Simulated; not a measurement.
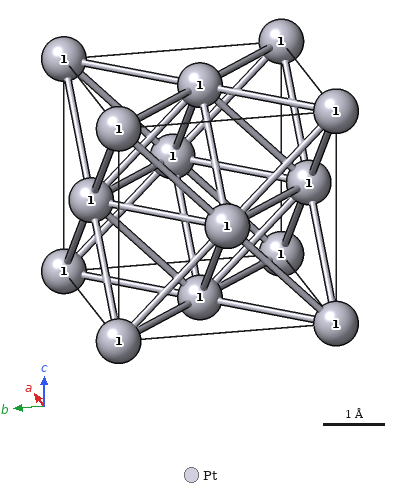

Fig. 1: The structure as given in the input (ball-and-stick view of the cell 4 times as large as that of the calculation, set on its symmetry axes, seen at an oblique angle; atoms are numbered from 1 in the order of the input). An atom can appear more than once, as a periodic image. Near neighbours in the periodic cell (some may lie outside the picture): Pt has 12 Pt at 2.61 Å.

## Geometry relaxation of Pt

The run: geometry relaxation of Pt (Fm-3m, 1 atom in the cell). Method and program: DFT PBEsol, scalar-relativistic, plane waves, PAW, no spin polarisation.

The structure was made by swapping elements on the sites of another compound; it need not be a known phase. It belongs to a series of runs on one base structure; here: Ni -> Pt on all its sites, cell and atoms relaxed. Figures and captions count atoms from 1; the log counts them from 0 in places.

**The input**
```yaml
crystal:
  lattice:
    - [0.0, 1.842268337, 1.842268337]
    - [1.842268337, 0.0, 1.842268337]
    - [1.842268337, 1.842268337, 0.0]
  atoms:
    - { symbol: Pt, position: [0.0, 0.0, 0.0] }
basis:
  ecutwfc: 420
kpoints:
  mp_grid: { grid: [10, 10, 10] }
hamiltonian:
  xc: pbesol
scf:
  occupations: { method: gaussian, width: 0.1 }
output:
  forces: true
  stress: true
  eigenvalues: true
relax:
  adjacent_minimum: "off"
  f_tol: 0.05
  max_steps: 60
  cell: { stress_tol: 0.5 }
```

Machine: 1 thread of Arm Neoverse V1, 24 GiB of memory available, shared host.

Launched with:
```bash
dft run input.yaml --threads 1 --pin off --max-ram 2560MiB --backend cpu --events-out ev --progress --plain --runs-dir out
```

**The program's output**
```
Engine: dft, aarch64-unknown-linux-gnu
Pseudopotentials: kind: paw
Pseudopotential: Pt, paw, valence charge 18, recommended cutoff 420 eV (normal), Pt.paw
Functional definition: PBEsol
  exchange = pbesol_x
  correlation = pbesol_c
Crystal: 1 atoms, lattice volume = 12.505 Å³
Basis set: ecut = 420 eV, 259 PW (Γ), exchange–correlation on 36×36×36 points (8 copies of the dense FFT grid, shifted against one another)
Bands: 13, of which v1, the nominal top of the filled ones, is band 9 counted from 1 (8 counted from 0)
Symmetry: 48 space group operations
Space group: Fm-3m (ITA 225), of the structure as read, at distance tolerance 2.3e-5 Å
k-points: 47 of 1000
Non-local potential: Pt, projectors of the file, l = 0: 3, l = 1: 2, l = 2: 2, l = 3: 1
PAW form: soft (Blöchl's): semilocal exchange-correlation on the pseudo side does not see the compensation charge
PAW frozen core: Pt, regenerated for the run's functional, and the local potential with it (the file was generated under x = pbe(κ = 0.804, μ = 0.2195149727645171), c = pbe(β = 0.06672455060314922))
PAW one-centre angular grid: Pt, 590 points (default); XC on 64 Gauss nodes
Initial density: superposition of atomic densities (neutral atoms: chi_scale 0, normalization atom), corrected by the library's trained network
Initial wavefunctions: pseudopotential atomic-orbital guess
Functional: x = pbesol(κ = 0.804, μ = 0.12345679012345678), c = pbesol(β = 0.046)
SCF iter   1: F=—  HF=-12383.241895 eV  |F-HF|=—  |Δ(HF+E_count)|=         —  Δρ=6.75e-3  dr2=2.83e-3  ethr=1.77e-3  ⟨swp⟩=5.0  Hψ=3374  notcnv=0
preconditioner: auto → none  [insulator: Δε(μ)=0.108 eV  Ē_g=16.438 eV  σ=0.100 eV  W_gap=0.54  n_scr=0 (ndim 8)  ℏωp=33.2 eV  f_vac=0.000  D(μ)=0.77/eV (n_scr^D=8)  ε∞_Penn≈5.1]
SCF iter   2: F=—  HF=-12383.240456 eV  |F-HF|=—  |Δ(HF+E_count)|=   1.44e-3  Δρ=2.48e-3  dr2=1.36e-4  ethr=1.57e-5  ⟨swp⟩=2.5  Hψ=1293  notcnv=0
SCF iter   3: F=—  HF=-12383.240435 eV  |F-HF|=—  |Δ(HF+E_count)|=   2.12e-5  Δρ=1.17e-3  dr2=2.84e-5  ethr=7.54e-7  ⟨swp⟩=1.1  Hψ=648  notcnv=0
SCF iter   4: F=—  HF=-12383.240432 eV  |F-HF|=—  |Δ(HF+E_count)|=   2.55e-6  Δρ=4.83e-5  dr2=9.50e-8  ethr=1.58e-7  ⟨swp⟩=1.9  Hψ=962  notcnv=0
iter 5 did not close the SCF: its close was put off for the readings that it lacked (scf_convergence_deferred on its scf_iter line)
SCF iter   5: F=-12383.240432 eV  HF=-12383.240432 eV  |F-HF|=2.27e-9  |Δ(HF+E_count)|=   5.53e-9  Δρ=7.29e-6  dr2=3.82e-9  ethr=5.28e-10  ⟨swp⟩=2.5  Hψ=973  notcnv=0
SCF iter   6: F=-12383.240432 eV  HF=-12383.240432 eV  |F-HF|=6.73e-11  |Δ(HF+E_count)|=   1.26e-9  Δρ=1.31e-6  dr2=1.28e-10  ethr=2.12e-11  ⟨swp⟩=2.0  Hψ=1833  notcnv=0
SCF 1 converged in 6 iterations: F = -12383.240432 eV  dr2 = 1.28e-10
  greatest PAW one-centre occupation: 1.000 electrons in one spin orbital (limit 2), on the Pt atom at site 0 (counted from 0), in its partial waves of l = 0
relax step   1: F+E_penalty+E_count = -12383.24043198 eV  Δ(F+E_penalty+E_count) = +0.000e0 eV  max|allowed force component| = 0.000e0 eV/Å  Δτ_max = 0.0000 Å  P = +86.580 GPa  Ω = 12.505 Å³  (6 SCF iters, dr2 threshold 1.00e-7 eV, accepted)
Crystal: 1 atoms, lattice volume = 14.425 Å³
Basis set: ecut = 420 eV, 283 PW (Γ), exchange–correlation on 36×36×36 points (8 copies of the dense FFT grid, shifted against one another)
Initial density: handed on by an earlier stage of this run
Initial wavefunctions: those handed on with the density
iter 1 solved again at ethr=2.67e-5 eV; its pass at ethr=3.10e-3 eV (dr2=4.81e-3 eV) is discarded
SCF iter   1: F=—  HF=-12383.781074 eV  |F-HF|=—  |Δ(HF+E_count)|=         —  Δρ=9.89e-3  dr2=4.57e-3  ethr=2.67e-5  ⟨swp⟩=1.1  Hψ=4229  notcnv=0
preconditioner: auto → none  [metal: Δε(μ)=0.078 eV  Ē_g=14.698 eV  σ=0.100 eV  W_gap=0.39  n_scr=8 (ndim 8)  ℏωp=30.9 eV  f_vac=0.000  D(μ)=0.98/eV (n_scr^D=14)]
SCF iter   2: F=—  HF=-12383.781441 eV  |F-HF|=—  |Δ(HF+E_count)|=   3.66e-4  Δρ=4.60e-3  dr2=9.57e-4  ethr=2.54e-5  ⟨swp⟩=1.0  Hψ=611  notcnv=0
SCF iter   3: F=—  HF=-12383.781660 eV  |F-HF|=—  |Δ(HF+E_count)|=   2.19e-4  Δρ=1.95e-4  dr2=2.90e-6  ethr=5.32e-6  ⟨swp⟩=1.9  Hψ=780  notcnv=0
SCF iter   4: F=—  HF=-12383.781657 eV  |F-HF|=—  |Δ(HF+E_count)|=   2.95e-6  Δρ=9.48e-5  dr2=8.29e-7  ethr=5.56e-10  ⟨swp⟩=6.6  Hψ=3193  notcnv=0
SCF iter   5: F=-12383.781657 eV  HF=-12383.781657 eV  |F-HF|=4.35e-8  |Δ(HF+E_count)|=   1.04e-7  Δρ=2.84e-5  dr2=7.98e-8  ethr=5.56e-10  ⟨swp⟩=3.0  Hψ=2217  notcnv=0
SCF 2 converged in 5 iterations: F = -12383.781657 eV  dr2 = 7.98e-8
relax step   2: F+E_penalty+E_count = -12383.78165688 eV  Δ(F+E_penalty+E_count) = -5.412e-1 eV  max|allowed force component| = 0.000e0 eV/Å  Δτ_max = 0.0000 Å  P = +13.531 GPa  Ω = 14.425 Å³  energy of the carried Pulay correction = -1.211e-3 eV  (5 SCF iters, dr2 threshold 1.00e-7 eV, accepted)
Crystal: 1 atoms, lattice volume = 14.846 Å³
iter 1 solved again at ethr=1.36e-6 eV; its pass at ethr=3.10e-3 eV (dr2=2.45e-4 eV) is discarded
SCF iter   1: F=—  HF=-12383.803944 eV  |F-HF|=—  |Δ(HF+E_count)|=         —  Δρ=2.04e-3  dr2=2.97e-4  ethr=1.36e-6  ⟨swp⟩=1.4  Hψ=4100  notcnv=0
preconditioner: auto → none  [metal: Δε(μ)=0.073 eV  Ē_g=14.363 eV  σ=0.100 eV  W_gap=0.36  n_scr=8 (ndim 8)  ℏωp=30.5 eV  f_vac=0.000  D(μ)=1.09/eV (n_scr^D=14)]
SCF iter   2: F=—  HF=-12383.803908 eV  |F-HF|=—  |Δ(HF+E_count)|=   3.61e-5  Δρ=9.77e-4  dr2=4.43e-5  ethr=1.36e-6  ⟨swp⟩=2.4  Hψ=819  notcnv=0
SCF iter   3: F=—  HF=-12383.803901 eV  |F-HF|=—  |Δ(HF+E_count)|=   6.58e-6  Δρ=2.50e-4  dr2=6.30e-6  ethr=2.46e-7  ⟨swp⟩=2.4  Hψ=1057  notcnv=0
SCF iter   4: F=-12383.803900 eV  HF=-12383.803900 eV  |F-HF|=1.54e-8  |Δ(HF+E_count)|=   9.00e-7  Δρ=2.41e-5  dr2=2.23e-8  ethr=5.56e-10  ⟨swp⟩=3.2  Hψ=2444  notcnv=0
SCF 3 converged in 4 iterations: F = -12383.803900 eV  dr2 = 2.23e-8
relax step   3: F+E_penalty+E_count = -12383.80390048 eV  Δ(F+E_penalty+E_count) = -2.224e-2 eV  max|allowed force component| = 0.000e0 eV/Å  Δτ_max = 0.0000 Å  P = +3.835 GPa  Ω = 14.846 Å³  energy of the carried Pulay correction = -1.454e-3 eV  (4 SCF iters, dr2 threshold 1.00e-7 eV, accepted)
Crystal: 1 atoms, lattice volume = 15.046 Å³
iter 1 solved again at ethr=3.32e-7 eV; its pass at ethr=3.10e-3 eV (dr2=5.98e-5 eV) is discarded
SCF iter   1: F=—  HF=-12383.806024 eV  |F-HF|=—  |Δ(HF+E_count)|=         —  Δρ=9.73e-4  dr2=7.64e-5  ethr=3.32e-7  ⟨swp⟩=2.0  Hψ=4041  notcnv=0
preconditioner: auto → none  [metal: Δε(μ)=0.071 eV  Ē_g=14.210 eV  σ=0.100 eV  W_gap=0.35  n_scr=8 (ndim 8)  ℏωp=30.3 eV  f_vac=0.000  D(μ)=1.14/eV (n_scr^D=14)]
SCF iter   2: F=—  HF=-12383.806011 eV  |F-HF|=—  |Δ(HF+E_count)|=   1.29e-5  Δρ=4.67e-4  dr2=1.04e-5  ethr=3.32e-7  ⟨swp⟩=2.1  Hψ=821  notcnv=0
SCF iter   3: F=—  HF=-12383.806011 eV  |F-HF|=—  |Δ(HF+E_count)|=   2.96e-7  Δρ=1.47e-4  dr2=1.44e-6  ethr=5.78e-8  ⟨swp⟩=2.2  Hψ=1050  notcnv=0
SCF iter   4: F=-12383.806011 eV  HF=-12383.806011 eV  |F-HF|=2.55e-9  |Δ(HF+E_count)|=   1.04e-8  Δρ=1.01e-5  dr2=4.17e-9  ethr=5.56e-10  ⟨swp⟩=2.4  Hψ=2095  notcnv=0
SCF 4 converged in 4 iterations: F = -12383.806011 eV  dr2 = 4.17e-9
relax step   4: F+E_penalty+E_count = -12383.80601099 eV  Δ(F+E_penalty+E_count) = -2.111e-3 eV  max|allowed force component| = 0.000e0 eV/Å  Δτ_max = 0.0000 Å  P = -0.219 GPa  Ω = 15.046 Å³  energy of the carried Pulay correction = -1.567e-3 eV  (4 SCF iters, dr2 threshold 1.00e-7 eV, accepted)
Basis set: ecut = 420 eV, 283 PW (Γ), exchange–correlation on 40×40×40 points (8 copies of the dense FFT grid, shifted against one another)
Initial wavefunctions: pseudopotential atomic-orbital guess (no wavefunctions were taken with the density)
iter 1 solved again at ethr=3.89e-8 eV; its pass at ethr=3.10e-3 eV (dr2=7.01e-6 eV) is discarded
SCF iter   1: F=—  HF=-12383.807662 eV  |F-HF|=—  |Δ(HF+E_count)|=         —  Δρ=7.66e-4  dr2=3.02e-6  ethr=3.89e-8  ⟨swp⟩=2.7  Hψ=4855  notcnv=0
preconditioner: auto → none  [metal: Δε(μ)=0.071 eV  Ē_g=14.207 eV  σ=0.100 eV  W_gap=0.35  n_scr=8 (ndim 8)  ℏωp=30.3 eV  f_vac=0.000  D(μ)=1.14/eV (n_scr^D=14)]
SCF iter   2: F=—  HF=-12383.807697 eV  |F-HF|=—  |Δ(HF+E_count)|=   3.47e-5  Δρ=3.82e-4  dr2=7.45e-7  ethr=1.68e-8  ⟨swp⟩=1.0  Hψ=611  notcnv=0
SCF iter   3: F=—  HF=-12383.807700 eV  |F-HF|=—  |Δ(HF+E_count)|=   3.24e-6  Δρ=3.67e-5  dr2=1.22e-7  ethr=4.14e-9  ⟨swp⟩=2.3  Hψ=833  notcnv=0
SCF iter   4: F=-12383.807700 eV  HF=-12383.807700 eV  |F-HF|=5.28e-11  |Δ(HF+E_count)|=   8.95e-9  Δρ=2.27e-6  dr2=3.17e-10  ethr=5.56e-12  ⟨swp⟩=3.2  Hψ=2545  notcnv=0
SCF 5 converged in 4 iterations: F = -12383.807700 eV  dr2 = 3.17e-10
relax step   5: F+E_penalty+E_count = -12383.80770021 eV  Δ(F+E_penalty+E_count) = -1.689e-3 eV  max|allowed force component| = 0.000e0 eV/Å  Δτ_max = 0.0000 Å  P = -0.024 GPa  Ω = 15.046 Å³  stress off target by 2.37e-2 GPa  SCF on the basis re-selected at this cell (its energy is not comparable with the rows above)  (4 SCF iters)
```

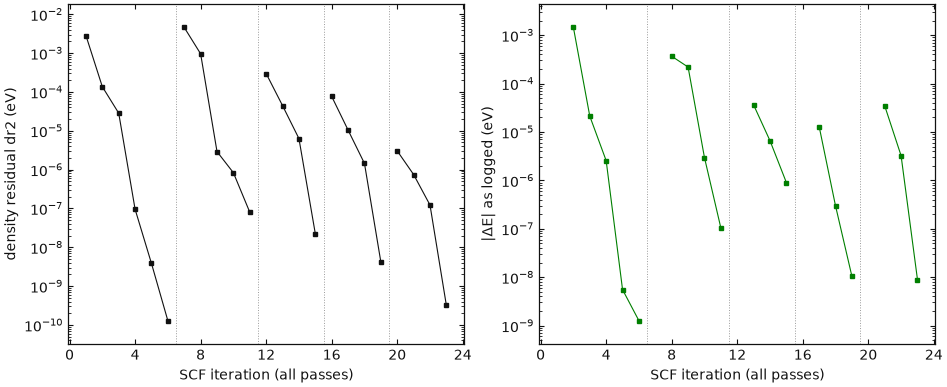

Fig. 2: Convergence of the self-consistent field: density residual dr2 and size of the energy change against the SCF iteration. The dotted lines part the SCF passes of the relaxation: geometry steps, rejected trials and re-solves on a re-selected basis. The 5 passes take 4 to 6 iterations each, 23 in all.

```
basis re-selected at this cell: Δ(F+E_penalty+E_count) = -1.689e-3 eV, ΔP = +0.195 GPa vs the last step (what re-selecting the basis moved, of the pressure what is left beyond the Pulay correction that the steps carried, after the strain that the cell walked since its last selection, with what the two solves' SCF thresholds leave and, on support functions, any second-order correction that the steps lacked; it is no measure of the basis error at this ecutwfc). The dense FFT grid was sized anew with the basis: this SCF ran on 20×20×20 points, the steps before it on 18×18×18, so part of this shift can come from that change (see relax.cell in the input reference). This SCF's stress stands 2.37e-2 GPa from its target on what of the cell is left free (relax.cell.stress_tol is 5.00e-1 GPa) and its largest allowed force component is 0.00e0 eV/Å (relax.f_tol is 5.00e-2 eV/Å): within both
SCF converged after 4 iterations
Free energy (F): -12383.807700 eV
Harris-Foulkes:  -12383.807700 eV  (|F-HF|=5.28e-11)
Internal energy: -12383.801999 eV  (E = F + TS)
E sigma→0 (E₀):  -12383.804850 eV
Entropy (-TS):   -0.005701 eV (-5.701 meV/atom)
Fermi energy:    23.317318 eV
--- Per-component energies (eV) ---
  E_band       = -130.665214
  E_kinetic    = 638.062582
  E_local      = -1460.140264  (includes V_loc(G=0)·N_el)
  E_nonlocal   = 202.941808
  E_hartree    = 540.994883
  E_xc         = -260.468981
  E_vxc        = -302.583022  (∫ρ·V_xc dr)
  E_paw        = -9316.307041  (= ΣΔE_a)
  E_vpaw       = -290.935621  (= ΣTr[D̂ρ^β])
  E_aug_tail   = 0.000198  (compensation charges beyond the density's cutoff)
  E_ewald      = -2729.172165
  E_core_change = 0.286981  (= ΣΔE_core)
  E_smearing   = -0.005701  (= −TS)
  E_closure    = 0.000000  (closes the sum)
  Σ components = -12383.807700   (vs F -12383.807700, Δ=0.00e0)
--- Forces (eV/Å), atoms counted from 1 ---
  atom   1  Pt    -0.00000000     0.00000000    -0.00000000
  max |Σ_I F_I| component: 4.11e-32 eV/Å
--- Stress (GPa, compression-positive) ---
       -0.023745      -0.000000      -0.000000
       -0.000000      -0.023745      -0.000000
       -0.000000      -0.000000      -0.023745
  P = ⅓ Tr σ = -0.0237 GPa (-0.237 kbar)
--- Band table (eV; the first three rows and the last of 47) ---
  k-point 0: bands = ["-75.2618", "-29.2096", "-29.2096", "-29.2096", "12.9693", "19.4721", "19.4721", "19.4721", "21.6618", "21.6618", "37.8573", "42.8007", "42.8007"]
  k-point 1: bands = ["-75.2586", "-29.2565", "-29.2163", "-29.2163", "13.3687", "19.3029", "19.6238", "19.6238", "21.5837", "21.5837", "38.4558", "41.0399", "43.4068"]
  k-point 2: bands = ["-75.2502", "-29.3780", "-29.2339", "-29.2339", "14.4238", "19.0466", "19.8578", "19.8578", "21.6134", "21.6134", "38.1436", "39.5726", "45.0198"]
  k-point 46: bands = ["-75.2170", "-29.5703", "-29.4859", "-29.3937", "17.3787", "17.9570", "19.5745", "21.5364", "23.8070", "30.2323", "30.4865", "32.6815", "35.3139"]
--- Relaxed structure (4 steps of the walk, 4 accepted, 1 SCFs on fresh bases) ---
  F+E_penalty+E_count = -12383.80770021 eV   max|allowed force component| = 0.000e0 eV/Å   (the final SCF, on the basis selected at the relaxed cell)
  cell:  # Å, volume = 15.0462 Å³
    - [-6.464753371905147e-34, 1.9594408633253706, 1.9594408633253706]
    - [1.9594408633253706, -3.0413000769656886e-34, 1.9594408633253706]
    - [1.9594408633253706, 1.9594408633253706, 9.060208395992471e-34]
  atoms:
    - { symbol: Pt, position: [0.0, 0.0, 0.0] }
```

**Trajectory as extended XYZ (Å, eV, eV/Å), 5 frames, from step=1 to step=5**
```
1
Lattice="0.0000 1.8423 1.8423 1.8423 0.0000 1.8423 1.8423 1.8423 0.0000" Properties=species:S:1:pos:R:3:forces:R:3 step=1 energy=-12383.24043 pressure_GPa=86.58
Pt    0.0000    0.0000    0.0000    0.0000   0.0000   0.0000
1
Lattice="0.0000 1.9321 1.9321 1.9321 0.0000 1.9321 1.9321 1.9321 0.0000" Properties=species:S:1:pos:R:3:forces:R:3 step=2 energy=-12383.78166 pressure_GPa=13.53
Pt    0.0000    0.0000    0.0000    0.0000   0.0000   0.0000
1
Lattice="0.0000 1.9507 1.9507 1.9507 0.0000 1.9507 1.9507 1.9507 0.0000" Properties=species:S:1:pos:R:3:forces:R:3 step=3 energy=-12383.80390 pressure_GPa=3.84
Pt    0.0000    0.0000    0.0000    0.0000   0.0000   0.0000
1
Lattice="0.0000 1.9594 1.9594 1.9594 0.0000 1.9594 1.9594 1.9594 0.0000" Properties=species:S:1:pos:R:3:forces:R:3 step=4 energy=-12383.80601 pressure_GPa=-0.22
Pt    0.0000    0.0000    0.0000    0.0000   0.0000   0.0000
1
Lattice="0.0000 1.9594 1.9594 1.9594 0.0000 1.9594 1.9594 1.9594 0.0000" Properties=species:S:1:pos:R:3:forces:R:3 step=5 energy=-12383.80770 pressure_GPa=-0.02
Pt    0.0000    0.0000    0.0000    0.0000   0.0000   0.0000
```

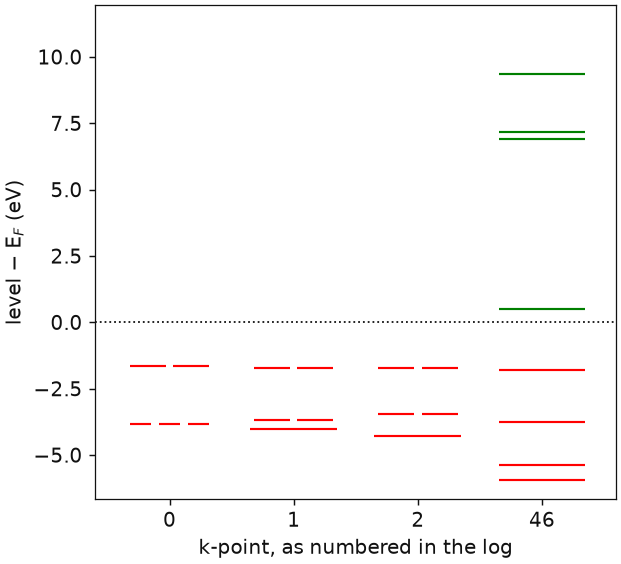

Fig. 3: Kohn–Sham levels near the Fermi level (dotted) at the few k-points that the log prints; levels within 0.02 eV of each other stand side by side. The system is metallic on the full mesh.

**Summary**

```tsv
quantity	value
outcome	converged
space group (tolerance 0.01 Å)	Fm-3m (225)
electrons treated	18
free energy	−12383.8077 eV
Fermi energy	23.317 eV
gap on the k-point mesh	none (metallic)
pressure	−0.02 GPa
final volume	15.05 Å³
largest force (length of the vector) at the end	under 0.001 eV/Å
final cell	a = 2.771 Å, b = 2.771 Å, c = 2.771 Å, α = 60.00°, β = 60.00°, γ = 60.00°
wall time	3.7 s
peak memory	0.26 GiB
```

Spin–orbit coupling is left out, which matters for Pt.
